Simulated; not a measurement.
# CH₃AlF₂Si: a spread of methods and bases, part 2 of 2

Gaussian basis; the settings change from run to run. The steps go on from the part before.

## Step 6: SPW92/def2-TZVPD

Options: atoms shaken by 0.03 Å.

File in.yaml:

```yaml
crystal:
  periodic: [false, false, false]
  atoms:
    - {symbol: F, position_ang: [0.566207, -1.283790, 1.879994]}
    - {symbol: Si, position_ang: [0.596781, -0.898436, 0.378901]}
    - {symbol: F, position_ang: [2.116952, -1.364139, -0.072522]}
    - {symbol: C, position_ang: [0.168292, 0.921252, 0.093596]}
    - {symbol: Al, position_ang: [-1.351720, -0.198942, -0.719362]}
    - {symbol: H, position_ang: [0.157234, 1.711514, 0.679501]}
    - {symbol: H, position_ang: [0.658081, 1.141953, -0.915558]}
    - {symbol: H, position_ang: [-2.751390, -0.076343, -1.397523]}
basis:
  gaussian: {orbitals: def2-TZVPD}
hamiltonian: {xc: {name: SPW92}}
output: {forces: true}
```

Launch:

```sh
$ dft run in.yaml --threads 2 --pin off --events-out ev --progress --plain --max-ram 4352MiB
```

Log:

```text
Functional definition: SPW92
  name "SPW92"
  cite "Dirac, Proc. Camb. Phil. Soc. 26, 376 (1930) doi:10.1017/S0305004100016108"
  cite "Slater, Phys. Rev. 81, 385 (1951) doi:10.1103/PhysRev.81.385"
  cite "Perdew & Wang, Phys. Rev. B 45, 13244 (1992) doi:10.1103/PhysRevB.45.13244"
  exchange = slater_x
  correlation = pw_c
1260 factors; their error is unknown
mean field evaluation 1: about -20878.5776 eV, gradient 8.6e1 eV
mean field evaluation 2: about -20790.1128 eV, gradient 1.7e2 eV
mean field evaluation 4: about -20892.8779 eV, gradient 2.1e1 eV
mean field evaluation 8: about -20894.6676 eV, gradient 2.5e-1 eV
mean field evaluation 16: about -20894.6564 eV, gradient 3.1e-3 eV
mean field -20894.65644901 eV, -767.8644615945 hartree, gradient 3.7e-5 eV, S^2 0.000000; 0 other end points of the search recorded, 0 dependent functions left out
the calculation of the forces begins
reference -20894.65650693 eV, -767.8644637227 hartree; 27, 27 occupied and 203, 203 virtual orbitals, 1260 factors
Total energy: -20894.65650693 eV, -767.8644637227 hartree
Atom 0 at     0.566207    -1.283790     1.879994 Å, force    -0.245443    -0.482825     1.671195 eV/Å
Atom 1 at     0.596781    -0.898436     0.378901 Å, force     1.473620     0.876851    -1.913869 eV/Å
Atom 2 at     2.116952    -1.364139    -0.072522 Å, force    -1.366794     0.398323     0.210134 eV/Å
Atom 3 at     0.168292     0.921252     0.093596 Å, force    -0.422862    -5.216363    -4.034365 eV/Å
Atom 4 at    -1.351720    -0.198942    -0.719362 Å, force     1.078572     0.336999     0.542195 eV/Å
Atom 5 at     0.157234     1.711514     0.679501 Å, force     0.116529     4.124888     3.100678 eV/Å
Atom 6 at     0.658081     1.141953    -0.915558 Å, force    -0.231170    -0.086473     0.608869 eV/Å
Atom 7 at    -2.751390    -0.076343    -1.397523 Å, force    -0.402453     0.048601    -0.184837 eV/Å
Dipole moment:    -0.563691     0.319934    -0.292301 e Å
```

It took 5.5 s on 2 threads of Intel Xeon at 2.50GHz, shared host.

Largest force 6.608 eV/Å, dipole 3.42 D.

## Step 7: revPBE/pcseg-2

Options: finite nuclei.

File in.yaml:

```yaml
crystal:
  periodic: [false, false, false]
  atoms:
    - {symbol: F, position_ang: [0.512466, -1.279793, 1.912870]}
    - {symbol: Si, position_ang: [0.620811, -0.879828, 0.370246]}
    - {symbol: F, position_ang: [2.073067, -1.353945, -0.084150]}
    - {symbol: C, position_ang: [0.132956, 0.880935, 0.041775]}
    - {symbol: Al, position_ang: [-1.330260, -0.222712, -0.713060]}
    - {symbol: H, position_ang: [0.193347, 1.738971, 0.710892]}
    - {symbol: H, position_ang: [0.645489, 1.128480, -0.911157]}
    - {symbol: H, position_ang: [-2.755776, -0.069307, -1.383216]}
basis:
  gaussian: {orbitals: pcseg-2, nuclear_model: gaussian}
hamiltonian: {xc: {name: revPBE}}
output: {forces: true}
```

The command is unchanged.

Log:

```text
Functional definition: revPBE
  name "revPBE"
  cite "Zhang & Yang, Phys. Rev. Lett. 80, 890 (1998) doi:10.1103/PhysRevLett.80.890"
  cite "Perdew, Burke & Ernzerhof, Phys. Rev. Lett. 77, 3865 (1996) doi:10.1103/PhysRevLett.77.3865"
  parameter kappa = 1.245
  parameter beta = 0.06672455060314922
  exchange = pbe_x(kappa = kappa, mu = beta*pi^2/3)
  correlation = pbe_c(beta = beta)
1144 factors; their error is unknown
mean field evaluation 1: about -20979.3607 eV, gradient 8.4e1 eV
mean field evaluation 2: about -20915.5560 eV, gradient 1.5e2 eV
mean field evaluation 4: about -20993.3955 eV, gradient 1.7e1 eV
mean field evaluation 8: about -20994.4907 eV, gradient 1.8e-1 eV
mean field evaluation 16: about -20994.4421 eV, gradient 5.2e-3 eV
mean field -20994.44212175 eV, -771.5315174303 hartree, gradient 1.5e-5 eV, S^2 0.000000; 0 other end points of the search recorded, 0 dependent functions left out
the calculation of the forces begins
reference -20994.44218664 eV, -771.5315198150 hartree; 27, 27 occupied and 173, 173 virtual orbitals, 1144 factors
Total energy: -20994.44218664 eV, -771.5315198150 hartree
Atom 0 at     0.512466    -1.279793     1.912870 Å, force    -0.101037    -0.206831     0.827024 eV/Å
Atom 1 at     0.620811    -0.879828     0.370246 Å, force    -0.356381     0.040902    -0.312606 eV/Å
Atom 2 at     2.073067    -1.353945    -0.084150 Å, force     0.786436    -0.254285    -0.294821 eV/Å
Atom 3 at     0.132956     0.880935     0.041775 Å, force    -0.036432     0.169770     0.032044 eV/Å
Atom 4 at    -1.330260    -0.222712    -0.713060 Å, force    -0.238213    -0.094654    -0.154867 eV/Å
Atom 5 at     0.193347     1.738971     0.710892 Å, force     0.015656     0.219942     0.148654 eV/Å
Atom 6 at     0.645489     1.128480    -0.911157 Å, force     0.102634     0.092813    -0.176566 eV/Å
Atom 7 at    -2.755776    -0.069307    -1.383216 Å, force    -0.172662     0.032343    -0.068862 eV/Å
Dipole moment:    -0.381600     0.292193    -0.284799 e Å
```

Wall time 6 s (2 threads of Intel Xeon at 2.50GHz, shared host).

Largest force 0.878 eV/Å, dipole 2.68 D.

## Step 8: PBE0-DH/def2-TZVPD

This run has charge -1, multiplicity 2.

Changes to in.yaml since step 7:

```diff
@@ -12,4 +12,6 @@
 basis:
-  gaussian: {orbitals: pcseg-2, nuclear_model: gaussian}
-hamiltonian: {xc: {name: revPBE}}
+  gaussian: {orbitals: def2-TZVPD}
+total_charge: -1
+magnetization: {spin_polarized: true, initial_magnetization: 1}
+hamiltonian: {xc: {name: PBE0-DH}}
 output: {forces: true}
```

Launched as before.

Log:

```text
Functional definition: PBE0-DH
  name "PBE0-DH"
  cite "Brémond & Adamo, J. Chem. Phys. 135, 024106 (2011) doi:10.1063/1.3604569"
  cite "Perdew, Burke & Ernzerhof, Phys. Rev. Lett. 77, 3865 (1996) doi:10.1103/PhysRevLett.77.3865"
  parameter a = 1/2
  parameter c = 1/8
  exchange = (1 - a)*pbe_x + a*exact_x
  correlation = (1 - c)*pbe_c + c*(mp2_os + mp2_ss)
1498 factors; integrals over basis functions are off by at most 9.3e-4 eV
mean field evaluation 1: about -20978.5962 eV, gradient 2.7e1 eV
mean field evaluation 2: about -20978.6705 eV, gradient 2.7e1 eV
mean field evaluation 4: about -20982.4123 eV, gradient 2.9e0 eV
mean field evaluation 8: about -20982.4697 eV, gradient 3.2e-1 eV
mean field evaluation 16: about -20982.4732 eV, gradient 6.0e-3 eV
mean field -20982.47323175 eV, -771.0916688357 hartree, gradient 8.8e-6 eV, S^2 0.768975; 0 other end points of the search recorded, 0 dependent functions left out
13 core orbitals not correlated: weight in the atoms' cores, before any rotation towards them, 1.000 or more for the frozen orbitals, at most 0.000 for the correlated occupied ones
reference -20982.47326354 eV, -771.0916700038 hartree; 15, 14 occupied and 202, 203 virtual orbitals, 1498 factors
second order -28.75391321 eV of doubles, -0.00000000 eV of singles
the calculation of the forces begins
mean field evaluation 32: about -20982.4732 eV, gradient 8.8e-6 eV
Total energy: -20986.06750269 eV, -771.2237558563 hartree
Atom 0 at     0.512466    -1.279793     1.912870 Å, force     0.592765    -0.076219     0.666225 eV/Å
Atom 1 at     0.620811    -0.879828     0.370246 Å, force    -1.960358     0.150070    -0.968387 eV/Å
Atom 2 at     2.073067    -1.353945    -0.084150 Å, force     0.776270    -0.126535     0.206485 eV/Å
Atom 3 at     0.132956     0.880935     0.041775 Å, force     1.091195     0.581923    -0.414305 eV/Å
Atom 4 at    -1.330260    -0.222712    -0.713060 Å, force    -0.301718    -0.701679    -0.062631 eV/Å
Atom 5 at     0.193347     1.738971     0.710892 Å, force    -0.100475    -0.042463     0.190552 eV/Å
Atom 6 at     0.645489     1.128480    -0.911157 Å, force     0.048565     0.185717     0.443832 eV/Å
Atom 7 at    -2.755776    -0.069307    -1.383216 Å, force    -0.146245     0.029186    -0.061772 eV/Å
Dipole moment:     0.746931     0.118817     0.393727 e Å
```

It took 88 s on 2 threads of Intel Xeon at 2.50GHz, shared host; peak memory 1.2 GiB.

Largest force 2.192 eV/Å, ⟨S²⟩ 0.769.

## Step 9: revPBE/x2c-TZVPPall

Set apart from the defaults: atoms shaken by 0.08 Å, D3(BJ) dispersion.

File in.yaml:

```yaml
crystal:
  periodic: [false, false, false]
  atoms:
    - {symbol: F, position_ang: [0.547691, -1.251278, 1.800638]}
    - {symbol: Si, position_ang: [0.620236, -0.903486, 0.344402]}
    - {symbol: F, position_ang: [2.139555, -1.346200, -0.044767]}
    - {symbol: C, position_ang: [0.117798, 0.960630, 0.075652]}
    - {symbol: Al, position_ang: [-1.371404, -0.202067, -0.552269]}
    - {symbol: H, position_ang: [0.367128, 1.611419, 0.745330]}
    - {symbol: H, position_ang: [0.668524, 1.062288, -0.873033]}
    - {symbol: H, position_ang: [-2.819188, 0.040177, -1.402597]}
basis:
  gaussian: {orbitals: x2c-TZVPPall}
hamiltonian: {xc: {name: revPBE}, dispersion: d3bj}
```

Same command.

Log:

```text
Functional definition: revPBE
  name "revPBE"
  cite "Zhang & Yang, Phys. Rev. Lett. 80, 890 (1998) doi:10.1103/PhysRevLett.80.890"
  cite "Perdew, Burke & Ernzerhof, Phys. Rev. Lett. 77, 3865 (1996) doi:10.1103/PhysRevLett.77.3865"
  parameter kappa = 1.245
  parameter beta = 0.06672455060314922
  exchange = pbe_x(kappa = kappa, mu = beta*pi^2/3)
  correlation = pbe_c(beta = beta)
1238 factors; their error is unknown
mean field evaluation 1: about -21011.6529 eV, gradient 8.6e1 eV
mean field evaluation 2: about -20935.0626 eV, gradient 1.6e2 eV
mean field evaluation 4: about -21026.0340 eV, gradient 1.9e1 eV
mean field evaluation 8: about -21027.2120 eV, gradient 2.1e-1 eV
mean field evaluation 16: about -21027.1893 eV, gradient 7.5e-4 eV
mean field -21027.18928514 eV, -772.7349534882 hartree, gradient 6.6e-5 eV, S^2 0.000000; 0 other end points of the search recorded, 0 dependent functions left out
reference -21027.18933842 eV, -772.7349554462 hartree; 27, 27 occupied and 192, 192 virtual orbitals, 1238 factors
Total energy: -21027.57172976 eV, -772.7490080686 hartree
Relativity: scalar
```

Run time: 6 s. Hardware: 2 threads of Intel Xeon at 2.50GHz, shared host.

## Step 10: All runs side by side

```csv
level,charge,multiplicity,geometry,functions,energy (eV),time
RPA/6-31++G**,0,3,relaxed,121,-20953.145,9.1 s
wB97X/6-31G*,0,1,shaken,89,-20991.923,11 s
B97M-V/x2c-TZVPPall,1,2,relaxed,219,-21018.952,20 s
CAM-B3LYP/cc-pVTZ-DK,0,1,shaken,200,-21031.192,16 s
SPW92/def2-TZVPD,0,1,shaken,230,-20894.657,5.5 s
revPBE/pcseg-2,0,1,relaxed,200,-20994.442,6 s
PBE0-DH/def2-TZVPD,-1,2,relaxed,230,-20986.068,88 s
revPBE/x2c-TZVPPall,0,1,shaken,219,-21027.572,6 s
```

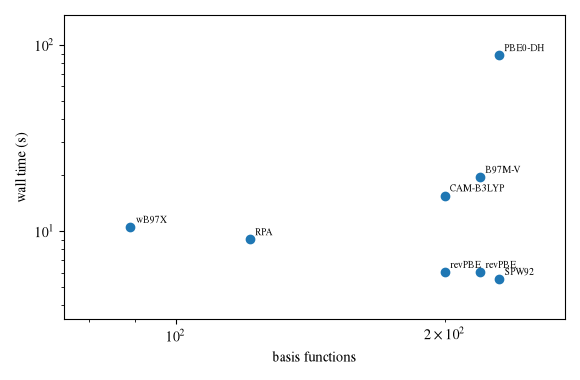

Wall time against the number of basis functions (shared host).

## Step 11: What came out

This closing draws on all 2 parts.

| quantity | value |
| --- | --- |
| runs | 8 |
| quickest | SPW92/def2-TZVPD, 5.5 s |
| slowest | PBE0-DH/def2-TZVPD, 88 s |

What this shows: The runs differ in state or geometry as well as level, so their energies can't be set against each other. Run time spans a factor of 16, from SPW92/def2-TZVPD to PBE0-DH/def2-TZVPD. The jobs differ in tasks and options as well as level. At the PBE0-D4/def2-TZVP geometry and in the same state, runs without warnings or point charges leave forces up to 0.88 eV/Å (revPBE/pcseg-2), against 6.6 eV/Å where the atoms were moved.
